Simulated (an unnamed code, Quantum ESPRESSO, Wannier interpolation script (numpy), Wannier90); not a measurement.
# SnSb: spin Hall conductivity from Wannier functions, part 2 of 2

How well does SnSb turn a charge current into a spin current?

unnamed code; PBE, plane waves, spinors with spin–orbit coupling; Wannier interpolation.

So far. Step 2 (The state with spin–orbit coupling): The run, held to time reversal, converged; its Fermi energy lies at 10.31 eV on this program's zero. Step 3 (Wannier functions): The run wrote the overlaps, projections and energies for the next step.

## Step 4: Berry-phase sums

Level of this step: Wannier interpolation of PBE plane-wave DFT on spinors with spin-orbit coupling, norm-conserving fully relativistic potentials; rigid bands, intrinsic parts (Wannier interpolation script (numpy)).

Now the model is summed over the zone. Several meshes show the convergence; the finer ones use the symmetry of the state to skip equivalent points.

A script picks the subspace from the projections, lowers the spread by a short descent, and takes spin and orbital operators from the orthonormalised projections. Pairs of states closer than 0.02 eV are damped in the spin and orbital sums (the key broadening serves the optics alone). Meshes are rounded to multiples of the Wannier mesh, and the results are averaged over the point group, which imposes its zeros and equalities. The tops of the windows are set anew from the energies on the Wannier mesh. 

Contents of berry.in:

```
seed = w
model = projections
fermi_energy = 10.31066
temperature = 300
threads = 2
electrons = 9
meshes = 28 28 28  60 60 60  88 88 88
reduce_mesh = true
outer_window = -1.41 19.87
frozen_window = -1.41 11.99
subspace_iterations = 15
spread_steps = 150
start = atomic
broadening = 0.05
bands_file = bands.tsv
path = 0 0 0  0.5 0 0.5  0.625 0.25 0.625  0.375 0.375 0.75  0 0 0  0.5 0.5 0.5
check_window = 1.5
```

Run with:

```bash
$ python berry.py berry.in
```

Output:

```text
Wannier interpolation of Berry-phase quantities

 bands 50, functions 16, k-points 64 (4 4 4), neighbours 8
 states in the outer window: 18 to 28; frozen: 10 to 14
 subspace: Omega_I = 27.6085 A^2 after 8 iterations; least singular value of the projections 4.23e-01; spread descent 14 steps; share on the trial orbitals 0.9982
 total spread 39.3819 A^2
   n      centre (A)                     spread (A^2)
   1    0.0000    0.0000    0.0000     1.6235
   2    0.0000    0.0000    0.0000     1.6235
   3    0.0000    0.0000    0.0000     2.9457
   4    0.0000    0.0000    0.0000     2.9457
   5    0.0000    0.0000    0.0000     2.9457
   6    0.0000    0.0000    0.0000     2.9457
[...]
sums are averaged over 96 operations of the point group (48 with time reversal)
 Fermi level of the model for 9 electrons at 300 K: 10.4184 eV (+108 meV from the typed one)

 bands on the path within 1.5 eV of the Fermi level: miss against the run's own, r.m.s. 33.6 meV, largest 108 meV (488 levels)
 model ready after 2 s

 anomalous Hall conductivity at the Fermi level (S/cm)
   mesh            T = 0: yz          zx          xy    |  T: yz          zx          xy       seconds   points summed
   28   28   28          0.0         0.0         0.0  |         0.0         0.0         0.0       4.3     21952
   60   60   60          0.0         0.0         0.0  |         0.0         0.0         0.0       1.6      7680
   88   88   88          0.0         0.0         0.0  |         0.0         0.0         0.0       4.2     20992
 mesh 28 28 28: spin Hall z:xy x:yz y:zx     139.3     139.3     139.3; orbital   -1030.9   -1030.9   -1030.9; Nernst   0.000   0.000   0.000
 mesh 60 60 60: spin Hall z:xy x:yz y:zx     139.1     139.1     139.1; orbital   -1029.0   -1029.0   -1029.0; Nernst   0.000   0.000   0.000
 mesh 88 88 88: spin Hall z:xy x:yz y:zx     138.9     138.9     138.9; orbital   -1028.5   -1028.5   -1028.5; Nernst   0.000   0.000   0.000
 largest part removed by the averaging on the shifted mesh 28 28 28 (noise of model and mesh): ahc 0, shc 2, ohc 8

 at the Fermi level, T = 300 K: states below 9.000, density of states 0.959 /eV a cell
[...]
plasma energies xx yy zz (eV):    8.487    8.487    8.487
[...]
spin Hall conductivity ((hbar/e) S/cm); rows current, columns field
   x         0.0        0.0        0.0
             0.0        0.0      138.9
             0.0     -138.9        0.0
   y         0.0        0.0     -138.9
             0.0        0.0        0.0
           138.9        0.0        0.0
   z         0.0      138.9        0.0
          -138.9        0.0        0.0
             0.0        0.0        0.0
 orbital (atom-centred) Hall conductivity ((hbar/e) S/cm); rows current, columns field
   x         0.0        0.0        0.0
             0.0        0.0    -1028.5
             0.0     1028.5        0.0
   y         0.0        0.0     1028.5
             0.0        0.0        0.0
         -1028.5        0.0        0.0
   z         0.0    -1028.5        0.0
          1028.5        0.0        0.0
             0.0        0.0        0.0
[...]
done after 12 s
```

Wall time 12 s (2 threads of Arm Neoverse V2, shared host); peak memory 0.15 GiB.

Counting electrons on the dense mesh moves the Fermi energy by +108 meV from the typed one; the mesh and smearing of the self-consistent run and the miss of the model all enter. All sums of the script use the moved value.

The model follows the run's bands within 1.5 eV of the Fermi energy to 34 meV r.m.s. and 108 meV at worst, inside the 50 and 400 meV that were set as limits.

Wannier model against the run's bands. The electronic bands at the labelled points (eV, zero at the Fermi level of the self-consistent run; # counts the bands kept):

```
point     #3     #4     #5     #6     #7     #8    #9   #10
    Γ  -1.16  -1.16  -0.40  -0.40  -0.40  -0.40  4.15  4.15
    X  -5.01  -5.01  -2.96  -2.96  -2.56  -2.56  6.57  6.57
    U  -4.64  -4.64  -2.16  -2.16  -1.46  -1.46  4.57  4.57
    K  -4.64  -4.64  -2.16  -2.16  -1.46  -1.46  4.57  4.57
    Γ  -1.16  -1.16  -0.40  -0.40  -0.40  -0.40  4.15  4.15
    L  -0.31  -0.31   0.18   0.18   0.82   0.82  1.24  1.24
```

The same for DFT:

```
point     #3     #4     #5     #6     #7     #8    #9   #10
    Γ  -1.16  -1.16  -0.40  -0.40  -0.40  -0.40  4.15  4.15
    X  -5.01  -5.01  -2.96  -2.96  -2.56  -2.56  2.70  2.70
    U  -4.54  -4.54  -2.21  -2.21  -1.49  -1.49  4.47  4.47
    K  -4.54  -4.54  -2.21  -2.21  -1.49  -1.49  4.47  4.47
    Γ  -1.16  -1.16  -0.40  -0.40  -0.40  -0.40  4.15  4.15
    L  -0.31  -0.31   0.17   0.17   0.82   0.82  1.24  1.24
```

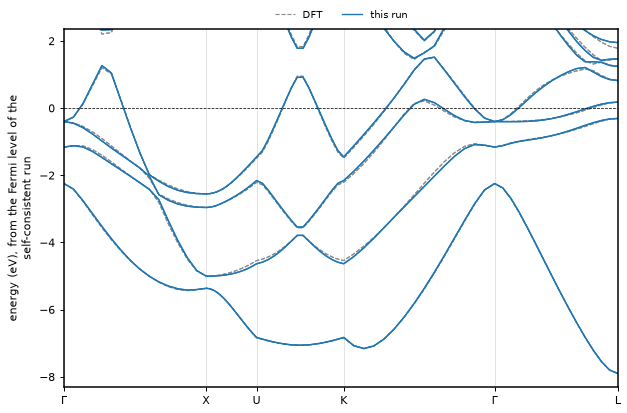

Electronic bands along the path; dashed: DFT.

On the meshes from coarse to fine the spin Hall component z:xy at 300 K reads 139, 139 and 139 (hbar/e) S/cm. The last step changes it by under 1 %, so at the Fermi energy the sum has settled for this model.

T = 300 K, mesh [88, 88, 88]. Spin Hall conductivity, z:xy = x:yz = y:zx against shift of the Fermi energy, zero at the neutral filling:

```
shift of the Fermi energy (eV)  spin Hall conductivity, z:xy = x:yz = y:zx ((hbar/e) S/cm)
                          -1.4                                                         313
                          -1.2                                                         334
                          -1.0                                                         290
                          -0.8                                                         198
                          -0.6                                                         107
                          -0.4                                                          20
                          -0.2                                                          74
                           0.0                                                         139
                           0.2                                                         147
                           0.4                                                         142
                           0.6                                                         207
                           0.8                                                         442
                           1.0                                                         669
                           1.2                                                         607
                           1.4                                                         448
```

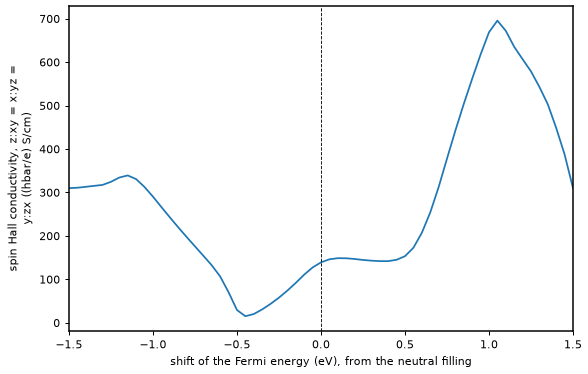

Spin Hall conductivity, z:xy = x:yz = y:zx, plotted against shift of the Fermi energy.

Lorentzian half width 0.05 eV; sound only where both levels lie in the frozen window. The interband conductivity, Re xx = Re yy = Re zz by photon energy:

```
photon energy (eV)  interband conductivity, Re xx = Re yy = Re zz (S/cm)
            0.0000                                                   313
            0.2500                                                   385
            0.5000                                                   954
            0.7500                                                  5841
            1.0000                                                 13418
            1.2500                                                  8863
            1.5000                                                  6404
            1.7500                                                  5358
            2.0000                                                  4481
            2.2500                                                  3499
            2.5000                                                  2668
            2.7500                                                  2057
            3.0000                                                  1604
            3.2500                                                  1336
            3.5000                                                  1160
            3.7500                                                   980
            4.0000                                                   780
            4.2500                                                   648
            4.5000                                                   566
            4.7500                                                   509
            5.0000                                                   469
            5.2500                                                   399
            5.5000                                                   358
            5.7500                                                   342
            6.0000                                                   320
```

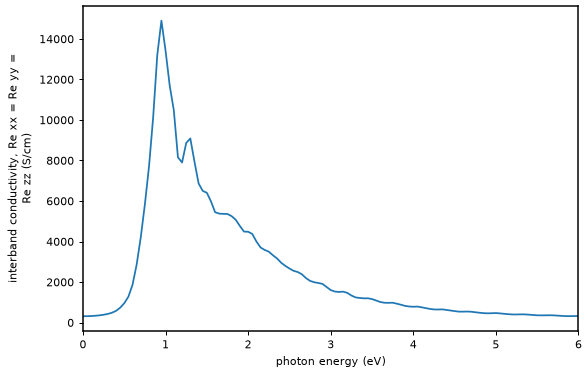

Interband conductivity, Re xx = Re yy = Re zz, plotted against photon energy.

## Step 5: By hand

The volume an atom is 28.79 Å³, and its cube root, d = 3.06 Å, serves as a length scale. One conductance quantum over that length gives (e²/h)/d = 3.874×10⁻⁵ S / 3.06×10⁻⁸ cm = 1266 S/cm. The computed 139 (ħ/e) × S/cm is 0.11 of that. For a sample with a resistivity of 50 μΩ cm (σ = 2×10⁴ S/cm, a value assumed for the example) the spin Hall angle, θ = (2e/ħ) σ_s/σ, would be 2 × 139/20000 = 1.4 %; authors who leave out the factor 2 quote half of that.

## Step 6: Outcome

```json
{
  "spin Hall conductivity z:xy (spin:current,field) at 300 K": "139 (hbar/e) S/cm",
  "Wannier functions": "16, miss along the path 34 meV r.m.s. near the Fermi energy"
}
```

In words: The spin Hall conductivity z:xy is 139 (hbar/e) S/cm. Only the intrinsic part is computed; wherever there are carriers, scattering adds side-jump and skew parts of either sign.

[Logs and program files are shortened in this print: banners, set-up blocks, solver, clock and traceback lines can be left out without a mark of their own.]

[Logs are printed without paths, hosts, clocks, repeated set-up lines and the standing remarks that a program may print on its own settings, such as how far it seeks lower states.]

[Hosts, paths, dates, database ids (printed as entryN), source tags and the programs' standing remarks are cut or masked in the printed files.]

[Where a cell is said to come from a database of computed structures, the database is the Materials Project.]

[Lattice constants of own cells that a recipe calls measured were typed without a cited source.]

[This study's Quantum ESPRESSO runs used version 7.5.]
